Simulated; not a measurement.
## Geometry relaxation of Si₂N (part 1 of 2)

System: Si₂N (6 atoms in the cell).
Method: DFT r2SCAN, scalar-relativistic, plane waves, PAW, no spin polarisation.

The structure was made by swapping elements on the sites of another compound; it need not be a known phase. It belongs to a series of runs on one base structure; here: Zr -> Si on all its sites, cell and atoms relaxed. Figures and captions count atoms from 1; the log counts them from 0 in places.

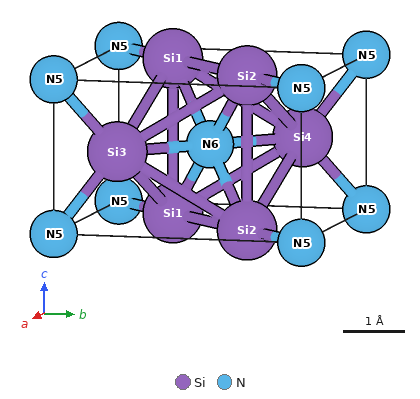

The starting structure (ball-and-stick view of the cell of the calculation, seen slightly off an axis; atoms are numbered from 1 in the order of the input). Near neighbours in the crystal (not all of them lie inside the picture): Si has 3 N at 1.79 Å and 11 Si at 2.45 to 2.60 Å; N has 6 Si at 1.79 Å.

## Summary

```csv
quantity,value
outcome,converged
space group (tolerance 0.01 Å),P4₂/mnm (136)
electrons treated,26
free energy,−3322.0322 eV
Fermi energy,5.201 eV
gap on the k-point mesh,none (metallic)
pressure,0.24 GPa
final volume,111.70 Å³
largest force (length of the vector) at the end,0.030 eV/Å
final cell,"a = 6.624 Å, b = 6.624 Å, c = 2.546 Å, α = 90.00°, β = 90.00°, γ = 90.00°"
hardware,"2 threads of Arm Neoverse V2, 24 GiB of memory available, shared host"
wall time,87 s (CPU time 2.9 min)
peak memory,0.65 GiB
```

## Input
```yaml
crystal:
  lattice:
    - [4.2663448302, 0.0, 0.0]
    - [0.0, 4.2663448302, 0.0]
    - [0.0, 0.0, 2.5993534976]
  atoms:
    - { symbol: Si, position: [0.2965720823, 0.2965720823, 0.0] }
    - { symbol: Si, position: [0.7034279177, 0.7034279177, 0.0] }
    - { symbol: Si, position: [0.7965720823, 0.2034279177, 0.5] }
    - { symbol: Si, position: [0.2034279177, 0.7965720823, 0.5] }
    - { symbol: "N", position: [0.0, 0.0, 0.0] }
    - { symbol: "N", position: [0.5, 0.5, 0.5] }
basis:
  ecutwfc: 500
kpoints:
  mp_grid: { grid: [6, 6, 8] }
hamiltonian:
  xc: r2scan
scf:
  occupations: { method: gaussian, width: 0.1 }
output:
  forces: true
  stress: true
  eigenvalues: true
relax:
  adjacent_minimum: "off"
  f_tol: 0.05
  max_steps: 60
  cell: { stress_tol: 0.5 }
```

Run as:
```bash
dft run input.yaml --threads 2 --pin off --max-ram 5120MiB --backend cpu --events-out ev --progress --plain --runs-dir out
```

## Log
```
Engine: dft, aarch64-unknown-linux-gnu
Pseudopotentials: kind: paw
Pseudopotential: Si, paw, valence charge 4, recommended cutoff 500 eV (meta_gga), Si.paw
Pseudopotential: N, paw, valence charge 5, recommended cutoff 500 eV (meta_gga), N.paw
Functional definition: r2SCAN
  parameter k0 = 0.174
  parameter k1 = 0.065
  parameter a1 = 4.9479
  exchange = r2scan_x(k0 = k0, k1 = k1, a1 = a1)
  correlation = r2scan_c
Crystal: 6 atoms, lattice volume = 47.313 Å³
Basis set: ecut = 500 eV, 1177 PW (Γ), exchange–correlation on 128×128×80 points (64 copies of the dense FFT grid, shifted against one another)
Bands: 19, of which v1, the nominal top of the filled ones, is band 13 counted from 1 (12 counted from 0)
Symmetry: 16 space group operations
Space group: P42/mnm (ITA 136), of the structure as read, at distance tolerance 3.6e-5 Å
k-points: 50 of 288
Non-local potential: Si, projectors of the file, l = 0: 2, l = 1: 2, l = 2: 2
Non-local potential: N, projectors of the file, l = 0: 2, l = 1: 2, l = 2: 1
PAW form: soft (Blöchl's): semilocal exchange-correlation on the pseudo side does not see the compensation charge
PAW frozen core: Si, regenerated for the run's functional (the file was generated under x = pbe(κ = 0.804, μ = 0.2195149727645171), c = pbe(β = 0.06672455060314922))
PAW frozen core: N, regenerated for the run's functional (the file was generated under x = pbe(κ = 0.804, μ = 0.2195149727645171), c = pbe(β = 0.06672455060314922))
PAW one-centre angular grid: Si, 302 points (default); XC on 160 Gauss nodes
PAW one-centre angular grid: N, 302 points (default); XC on 160 Gauss nodes
Initial density: superposition of atomic densities (neutral atoms: chi_scale 0, normalization atom), corrected by the library's trained network
Initial wavefunctions: pseudopotential atomic-orbital guess
Functional: x = r2scan, c = r2scan; τ floored in thin density (d = 2e-4 eV/Å³)
SCF iter   1: F=—  HF=-3312.333640 eV  |F-HF|=—  |Δ(HF+E_count)|=         —  Δρ=1.98e-2  dr2=1.49e-1  dr2_τ=7.19e-1  ethr=1.77e-3  ⟨swp⟩=7.2  Hψ=6153  notcnv=0  defer=4
preconditioner: auto → Kerker (q_TF=auto, 2.469 Å⁻¹)  [metal: Δε(μ)=0.075 eV  Ē_g=14.477 eV  σ=0.100 eV  W_gap=0.36  n_scr=10 (ndim 8)  ℏωp=27.5 eV  f_vac=0.000  D(μ)=1.89/eV (n_scr^D=10)]
SCF iter   2: F=—  HF=-3312.557822 eV  |F-HF|=—  |Δ(HF+E_count)|=   2.24e-1  Δρ=1.40e-2  dr2=7.42e-2  dr2_τ=4.25e-4  ethr=5.74e-4  ⟨swp⟩=2.6  Hψ=2216  notcnv=0  defer=67
SCF iter   3: F=—  HF=-3312.547585 eV  |F-HF|=—  |Δ(HF+E_count)|=   1.02e-2  Δρ=2.95e-3  dr2=3.65e-3  dr2_τ=5.07e-4  ethr=2.85e-4  ⟨swp⟩=2.7  Hψ=1691  notcnv=0  defer=67
SCF iter   4: F=—  HF=-3312.546999 eV  |F-HF|=—  |Δ(HF+E_count)|=   5.85e-4  Δρ=1.19e-3  dr2=4.48e-4  dr2_τ=1.85e-5  ethr=1.41e-5  ⟨swp⟩=2.7  Hψ=1577  notcnv=0  defer=67
SCF iter   5: F=—  HF=-3312.546879 eV  |F-HF|=—  |Δ(HF+E_count)|=   1.21e-4  Δρ=2.90e-4  dr2=2.81e-5  dr2_τ=2.23e-6  ethr=1.72e-6  ⟨swp⟩=2.7  Hψ=1447  notcnv=0  defer=67
SCF iter   6: F=—  HF=-3312.546885 eV  |F-HF|=—  |Δ(HF+E_count)|=   6.08e-6  Δρ=5.63e-5  dr2=1.24e-6  dr2_τ=3.93e-8  ethr=1.08e-7  ⟨swp⟩=2.7  Hψ=1526  notcnv=0  defer=67
SCF iter   7: F=-3312.546885 eV  HF=-3312.546885 eV  |F-HF|=9.90e-9  |Δ(HF+E_count)|=   1.46e-7  Δρ=9.15e-6  dr2=3.38e-8  dr2_τ=1.31e-9  ethr=3.85e-10  ⟨swp⟩=8.1  Hψ=5070  notcnv=0
SCF 1 converged in 7 iterations: F = -3312.546885 eV  dr2 = 3.38e-8
  greatest PAW one-centre occupation: 0.844 electrons in one spin orbital (limit 2), on the N atom at site 5 (counted from 0), in its partial waves of l = 0
relax step   1: F+E_penalty+E_count = -3312.54688484 eV  Δ(F+E_penalty+E_count) = +0.000e0 eV  max|allowed force component| = 1.375e0 eV/Å  Δτ_max = 0.0000 Å  P = +110.511 GPa  Ω = 47.313 Å³  (7 SCF iters, dr2 threshold 1.00e-7 eV, accepted)
Crystal: 6 atoms, lattice volume = 52.330 Å³
Basis set: ecut = 500 eV, 1333 PW (Γ), exchange–correlation on 128×128×80 points (64 copies of the dense FFT grid, shifted against one another)
Initial density: handed on by an earlier stage of this run
Initial wavefunctions: those handed on with the density
iter 1 solved again at ethr=6.57e-4 eV; its pass at ethr=3.10e-3 eV (dr2=1.71e-1 eV) is discarded
SCF iter   1: F=—  HF=-3315.655553 eV  |F-HF|=—  |Δ(HF+E_count)|=         —  Δρ=1.88e-2  dr2=1.71e-1  dr2_τ=1.87e-1  ethr=6.57e-4  ⟨swp⟩=1.0  Hψ=6567  notcnv=0
preconditioner: auto → Kerker (q_TF=auto, 2.428 Å⁻¹)  [metal: Δε(μ)=0.080 eV  Ē_g=13.409 eV  σ=0.100 eV  W_gap=0.38  n_scr=10 (ndim 8)  ℏωp=26.2 eV  f_vac=0.000  D(μ)=1.59/eV (n_scr^D=8)]
SCF iter   2: F=—  HF=-3315.811071 eV  |F-HF|=—  |Δ(HF+E_count)|=   1.56e-1  Δρ=8.06e-3  dr2=3.14e-2  dr2_τ=1.66e-3  ethr=6.57e-4  ⟨swp⟩=2.9  Hψ=1878  notcnv=0
SCF iter   3: F=—  HF=-3315.806764 eV  |F-HF|=—  |Δ(HF+E_count)|=   4.31e-3  Δρ=2.59e-3  dr2=2.43e-3  dr2_τ=1.09e-4  ethr=1.21e-4  ⟨swp⟩=2.0  Hψ=1694  notcnv=0
SCF iter   4: F=—  HF=-3315.806677 eV  |F-HF|=—  |Δ(HF+E_count)|=   8.64e-5  Δρ=1.50e-3  dr2=1.06e-3  dr2_τ=1.06e-4  ethr=9.35e-6  ⟨swp⟩=2.0  Hψ=1636  notcnv=0
SCF iter   5: F=—  HF=-3315.806499 eV  |F-HF|=—  |Δ(HF+E_count)|=   1.78e-4  Δρ=3.15e-4  dr2=4.33e-5  dr2_τ=6.92e-7  ethr=4.06e-6  ⟨swp⟩=2.8  Hψ=1664  notcnv=0
SCF iter   6: F=—  HF=-3315.806495 eV  |F-HF|=—  |Δ(HF+E_count)|=   4.37e-6  Δρ=6.13e-5  dr2=1.49e-6  dr2_τ=6.10e-8  ethr=1.67e-7  ⟨swp⟩=2.7  Hψ=1640  notcnv=0
SCF iter   7: F=-3315.806495 eV  HF=-3315.806495 eV  |F-HF|=6.61e-10  |Δ(HF+E_count)|=   3.62e-8  Δρ=2.79e-6  dr2=2.41e-9  dr2_τ=6.12e-11  ethr=2.31e-9  ⟨swp⟩=7.0  Hψ=4818  notcnv=0
SCF 2 converged in 7 iterations: F = -3315.806495 eV  dr2 = 2.41e-9
  greatest PAW one-centre occupation: 0.835 electrons in one spin orbital (limit 2), on the N atom at site 5 (counted from 0), in its partial waves of l = 0
relax step   2: F+E_penalty+E_count = -3315.80649489 eV  Δ(F+E_penalty+E_count) = -3.260e0 eV  max|allowed force component| = 9.530e-1 eV/Å  Δτ_max = 0.0158 Å  P = +67.471 GPa  Ω = 52.330 Å³  energy of the carried Pulay correction = -1.492e-3 eV  (7 SCF iters, dr2 threshold 6.00e-7 eV, accepted)
[... from here on the SCF iterations and repeated set-up lines of each step are left out, up to the last step ...]
SCF 3 converged in 7 iterations: F = -3317.952817 eV  dr2 = 2.22e-9
relax step   3: F+E_penalty+E_count = -3317.95281725 eV  Δ(F+E_penalty+E_count) = -2.146e0 eV  max|allowed force component| = 4.817e-1 eV/Å  Δτ_max = 0.0235 Å  P = +34.925 GPa  Ω = 58.202 Å³  energy of the carried Pulay correction = -3.060e-3 eV  (7 SCF iters, dr2 threshold 6.00e-7 eV, accepted)
SCF 4 converged in 7 iterations: F = -3318.994717 eV  dr2 = 1.28e-8
relax step   4: F+E_penalty+E_count = -3318.99471659 eV  Δ(F+E_penalty+E_count) = -1.042e0 eV  max|allowed force component| = 1.311e-1 eV/Å  Δτ_max = 0.0227 Å  P = +13.159 GPa  Ω = 64.327 Å³  energy of the carried Pulay correction = -4.521e-3 eV  (7 SCF iters, dr2 threshold 6.00e-7 eV, accepted)
SCF 5 converged in 7 iterations: F = -3319.205791 eV  dr2 = 5.28e-8
relax step   5: F+E_penalty+E_count = -3319.20579073 eV  Δ(F+E_penalty+E_count) = -2.111e-1 eV  max|allowed force component| = 7.485e-3 eV/Å  Δτ_max = 0.0011 Å  P = -3.072 GPa  Ω = 73.198 Å³  energy of the carried Pulay correction = -6.381e-3 eV  (7 SCF iters, dr2 threshold 6.00e-7 eV, accepted)
SCF 6 converged in 6 iterations: F = -3319.306209 eV  dr2 = 5.86e-8
relax step   6: F+E_penalty+E_count = -3319.30620904 eV  Δ(F+E_penalty+E_count) = -1.004e-1 eV  max|allowed force component| = 1.323e-1 eV/Å  Δτ_max = 0.0159 Å  P = -1.287 GPa  Ω = 71.034 Å³  energy of the carried Pulay correction = -5.952e-3 eV  (6 SCF iters, dr2 threshold 6.00e-7 eV, accepted)
SCF 7 converged in 6 iterations: F = -3319.290037 eV  dr2 = 5.71e-7
relax step   7: F+E_penalty+E_count = -3319.29003727 eV  Δ(F+E_penalty+E_count) = +1.617e-2 eV  max|allowed force component| = 2.809e-1 eV/Å  Δτ_max = 0.0087 Å  P = +1.660 GPa  Ω = 69.016 Å³  energy of the carried Pulay correction = -5.539e-3 eV  (6 SCF iters, dr2 threshold 6.00e-7 eV, rejected (line search))
SCF 8 converged in 7 iterations: F = -3319.350799 eV  dr2 = 8.36e-10
relax step   8: F+E_penalty+E_count = -3319.35079883 eV  Δ(F+E_penalty+E_count) = -4.459e-2 eV  max|allowed force component| = 1.863e-1 eV/Å  Δτ_max = 0.0074 Å  P = +0.309 GPa  Ω = 70.008 Å³  energy of the carried Pulay correction = -5.744e-3 eV  (7 SCF iters, accepted)
SCF 9 converged in 6 iterations: F = -3319.407454 eV  dr2 = 1.43e-8
relax step   9: F+E_penalty+E_count = -3319.40745356 eV  Δ(F+E_penalty+E_count) = -5.665e-2 eV  max|allowed force component| = 2.058e-1 eV/Å  Δτ_max = 0.0346 Å  P = +1.626 GPa  Ω = 69.809 Å³  energy of the carried Pulay correction = -5.703e-3 eV  (6 SCF iters, dr2 threshold 6.00e-7 eV, accepted)
SCF 10 converged in 6 iterations: F = -3319.496919 eV  dr2 = 1.36e-7
relax step  10: F+E_penalty+E_count = -3319.49691941 eV  Δ(F+E_penalty+E_count) = -8.947e-2 eV  max|allowed force component| = 2.196e-1 eV/Å  Δτ_max = 0.0462 Å  P = +1.863 GPa  Ω = 70.735 Å³  energy of the carried Pulay correction = -5.892e-3 eV  (6 SCF iters, dr2 threshold 6.00e-7 eV, accepted)
SCF 11 converged in 6 iterations: F = -3319.522647 eV  dr2 = 1.85e-8
relax step  11: F+E_penalty+E_count = -3319.52264719 eV  Δ(F+E_penalty+E_count) = -2.573e-2 eV  max|allowed force component| = 2.229e-1 eV/Å  Δτ_max = 0.0204 Å  P = +4.143 GPa  Ω = 70.339 Å³  energy of the carried Pulay correction = -5.811e-3 eV  (6 SCF iters, dr2 threshold 6.00e-7 eV, accepted)
SCF 12 converged in 6 iterations: F = -3319.613809 eV  dr2 = 6.42e-8
relax step  12: F+E_penalty+E_count = -3319.61380944 eV  Δ(F+E_penalty+E_count) = -9.116e-2 eV  max|allowed force component| = 1.812e-1 eV/Å  Δτ_max = 0.0505 Å  P = +6.411 GPa  Ω = 71.435 Å³  energy of the carried Pulay correction = -6.033e-3 eV  (6 SCF iters, dr2 threshold 6.00e-7 eV, accepted)
SCF 13 converged in 6 iterations: F = -3319.735412 eV  dr2 = 7.05e-8
relax step  13: F+E_penalty+E_count = -3319.73541177 eV  Δ(F+E_penalty+E_count) = -1.216e-1 eV  max|allowed force component| = 1.929e-1 eV/Å  Δτ_max = 0.0399 Å  P = +7.983 GPa  Ω = 73.138 Å³  energy of the carried Pulay correction = -6.370e-3 eV  (6 SCF iters, dr2 threshold 6.00e-7 eV, accepted)
SCF 14 converged in 7 iterations: F = -3320.210738 eV  dr2 = 4.80e-8
relax step  14: F+E_penalty+E_count = -3320.21073760 eV  Δ(F+E_penalty+E_count) = -4.753e-1 eV  max|allowed force component| = 7.729e-2 eV/Å  Δτ_max = 0.0932 Å  P = +8.194 GPa  Ω = 79.575 Å³  energy of the carried Pulay correction = -7.563e-3 eV  (7 SCF iters, dr2 threshold 6.00e-7 eV, accepted)
SCF 15 converged in 6 iterations: F = -3320.322898 eV  dr2 = 1.53e-7
relax step  15: F+E_penalty+E_count = -3320.32289760 eV  Δ(F+E_penalty+E_count) = -1.122e-1 eV  max|allowed force component| = 1.112e0 eV/Å  Δτ_max = 0.0742 Å  P = +14.810 GPa  Ω = 82.646 Å³  energy of the carried Pulay correction = -8.093e-3 eV  (6 SCF iters, dr2 threshold 6.00e-7 eV, accepted)
SCF 16 converged in 6 iterations: F = -3320.603368 eV  dr2 = 2.15e-7
relax step  16: F+E_penalty+E_count = -3320.60336773 eV  Δ(F+E_penalty+E_count) = -2.805e-1 eV  max|allowed force component| = 2.170e-1 eV/Å  Δτ_max = 0.0224 Å  P = +6.422 GPa  Ω = 85.152 Å³  energy of the carried Pulay correction = -8.508e-3 eV  (6 SCF iters, dr2 threshold 6.00e-7 eV, accepted)
SCF 17 converged in 7 iterations: F = -3320.693814 eV  dr2 = 6.32e-8
relax step  17: F+E_penalty+E_count = -3320.69381371 eV  Δ(F+E_penalty+E_count) = -9.045e-2 eV  max|allowed force component| = 7.743e-2 eV/Å  Δτ_max = 0.0241 Å  P = -0.217 GPa  Ω = 92.140 Å³  energy of the carried Pulay correction = -9.590e-3 eV  (7 SCF iters, dr2 threshold 6.00e-7 eV, accepted)
SCF 18 converged in 5 iterations: F = -3320.706958 eV  dr2 = 9.83e-8
relax step  18: F+E_penalty+E_count = -3320.70695802 eV  Δ(F+E_penalty+E_count) = -1.314e-2 eV  max|allowed force component| = 1.689e-4 eV/Å  Δτ_max = 0.0085 Å  P = +0.085 GPa  Ω = 90.901 Å³  energy of the carried Pulay correction = -9.406e-3 eV  (5 SCF iters, dr2 threshold 6.00e-7 eV, accepted)
SCF 19 converged in 7 iterations: F = -3321.514932 eV  dr2 = 1.71e-9
relax step  19: F+E_penalty+E_count = -3321.51493203 eV  Δ(F+E_penalty+E_count) = -8.080e-1 eV  max|allowed force component| = 6.363e-2 eV/Å  Δτ_max = 0.0000 Å  P = +6.443 GPa  Ω = 90.901 Å³  stress off target by 8.88e0 GPa  SCF on the basis re-selected at this cell (its energy is not comparable with the rows above)  (7 SCF iters)
SCF 20 converged in 7 iterations: F = -3321.809012 eV  dr2 = 7.26e-8
relax step  20: F+E_penalty+E_count = -3321.80901211 eV  Δ(F+E_penalty+E_count) = -2.941e-1 eV  max|allowed force component| = 2.244e-2 eV/Å  Δτ_max = 0.0288 Å  P = +3.335 GPa  Ω = 98.012 Å³  energy of the carried Pulay correction = -1.245e-3 eV  (7 SCF iters, dr2 threshold 6.00e-7 eV, accepted)
SCF 21 converged in 7 iterations: F = -3321.969019 eV  dr2 = 7.12e-8
relax step  21: F+E_penalty+E_count = -3321.96901928 eV  Δ(F+E_penalty+E_count) = -1.600e-1 eV  max|allowed force component| = 3.485e-2 eV/Å  Δτ_max = 0.0253 Å  P = +1.594 GPa  Ω = 104.853 Å³  energy of the carried Pulay correction = -3.087e-3 eV  (7 SCF iters, dr2 threshold 6.00e-7 eV, accepted)
SCF 22 converged in 6 iterations: F = -3322.025053 eV  dr2 = 2.84e-7
relax step  22: F+E_penalty+E_count = -3322.02505310 eV  Δ(F+E_penalty+E_count) = -5.603e-2 eV  max|allowed force component| = 2.106e-2 eV/Å  Δτ_max = 0.0205 Å  P = +0.161 GPa  Ω = 111.703 Å³  energy of the carried Pulay correction = -4.937e-3 eV  (6 SCF iters, dr2 threshold 6.00e-7 eV, accepted)
Basis set: ecut = 500 eV, 2841 PW (Γ), exchange–correlation on 200×200×80 points (64 copies of the dense FFT grid, shifted against one another)
iter 1 solved again at ethr=3.73e-7 eV; its pass at ethr=3.10e-3 eV (dr2=9.71e-5 eV) is discarded
SCF iter   1: F=—  HF=-3322.032125 eV  |F-HF|=—  |Δ(HF+E_count)|=         —  Δρ=2.79e-4  dr2=6.44e-6  dr2_τ=1.86e-5  ethr=3.73e-7  ⟨swp⟩=3.1  Hψ=8364  notcnv=0
preconditioner: auto → Kerker (q_TF=auto, 2.140 Å⁻¹)  [metal: Δε(μ)=0.025 eV  Ē_g=8.337 eV  σ=0.100 eV  W_gap=0.14  n_scr=20 (ndim 8)  ℏωp=16.5 eV  f_vac=0.000  D(μ)=1.76/eV (n_scr^D=8)]
SCF iter   2: F=—  HF=-3322.032208 eV  |F-HF|=—  |Δ(HF+E_count)|=   8.22e-5  Δρ=1.46e-4  dr2=1.80e-6  dr2_τ=3.85e-6  ethr=2.48e-8  ⟨swp⟩=2.0  Hψ=1612  notcnv=0
SCF iter   3: F=—  HF=-3322.032229 eV  |F-HF|=—  |Δ(HF+E_count)|=   2.09e-5  Δρ=1.13e-5  dr2=7.77e-8  dr2_τ=3.81e-8  ethr=6.93e-9  ⟨swp⟩=2.0  Hψ=1612  notcnv=0
SCF iter   4: F=—  HF=-3322.032229 eV  |F-HF|=—  |Δ(HF+E_count)|=   1.05e-7  Δρ=3.24e-6  dr2=2.83e-8  dr2_τ=1.26e-9  ethr=2.99e-10  ⟨swp⟩=2.0  Hψ=1601  notcnv=0
SCF iter   5: F=-3322.032229 eV  HF=-3322.032229 eV  |F-HF|=9.25e-10  |Δ(HF+E_count)|=   5.61e-9  Δρ=1.39e-6  dr2=3.92e-9  dr2_τ=1.62e-10  ethr=2.31e-11  ⟨swp⟩=3.8  Hψ=4108  notcnv=0
SCF 23 converged in 5 iterations: F = -3322.032229 eV  dr2 = 3.92e-9
  greatest PAW one-centre occupation: 0.813 electrons in one spin orbital (limit 2), on the N atom at site 4 (counted from 0), in its partial waves of l = 0
relax step  23: F+E_penalty+E_count = -3322.03222867 eV  Δ(F+E_penalty+E_count) = -7.176e-3 eV  max|allowed force component| = 2.109e-2 eV/Å  Δτ_max = 0.0000 Å  P = +0.237 GPa  Ω = 111.703 Å³  stress off target by 3.02e-1 GPa  SCF on the basis re-selected at this cell (its energy is not comparable with the rows above)  (5 SCF iters)
```

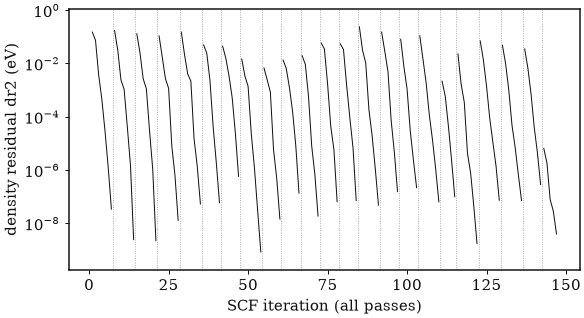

Convergence of the self-consistent field: density residual dr2 against the SCF iteration. The dotted lines part the SCF passes of the relaxation: geometry steps, rejected trials and re-solves on a re-selected basis. The 23 passes take 5 to 7 iterations each, 147 in all.

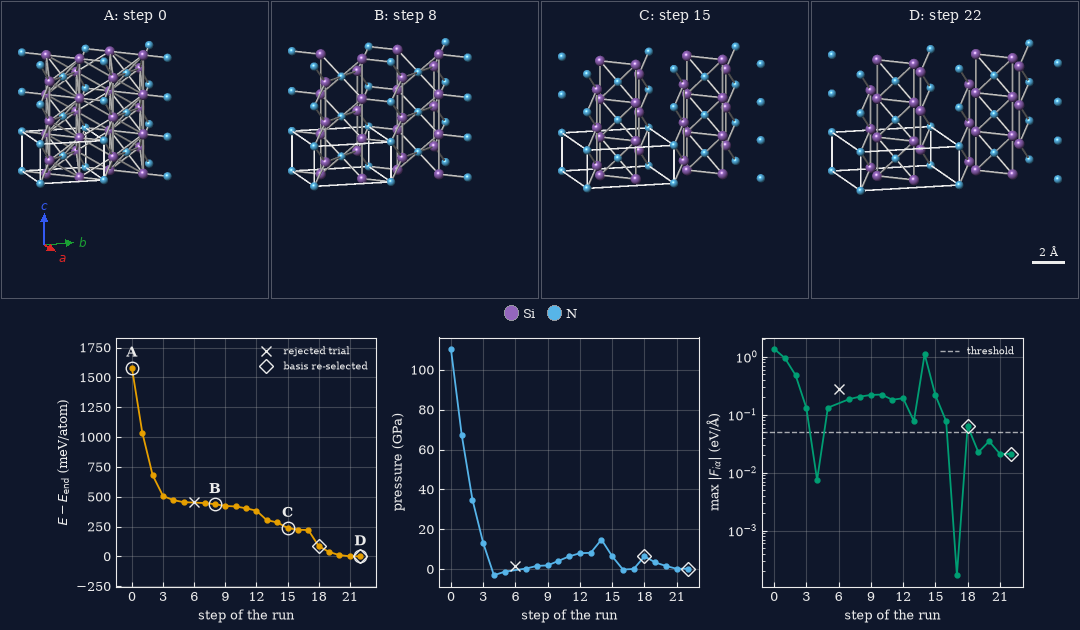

Frames of the relaxation (ball-and-stick view of the cell of the calculation, repeated 1 × 2 × 3, seen slightly off an axis) above the curves, on which the letters mark them (the first geometry is step 0 here and step 1 in the log).
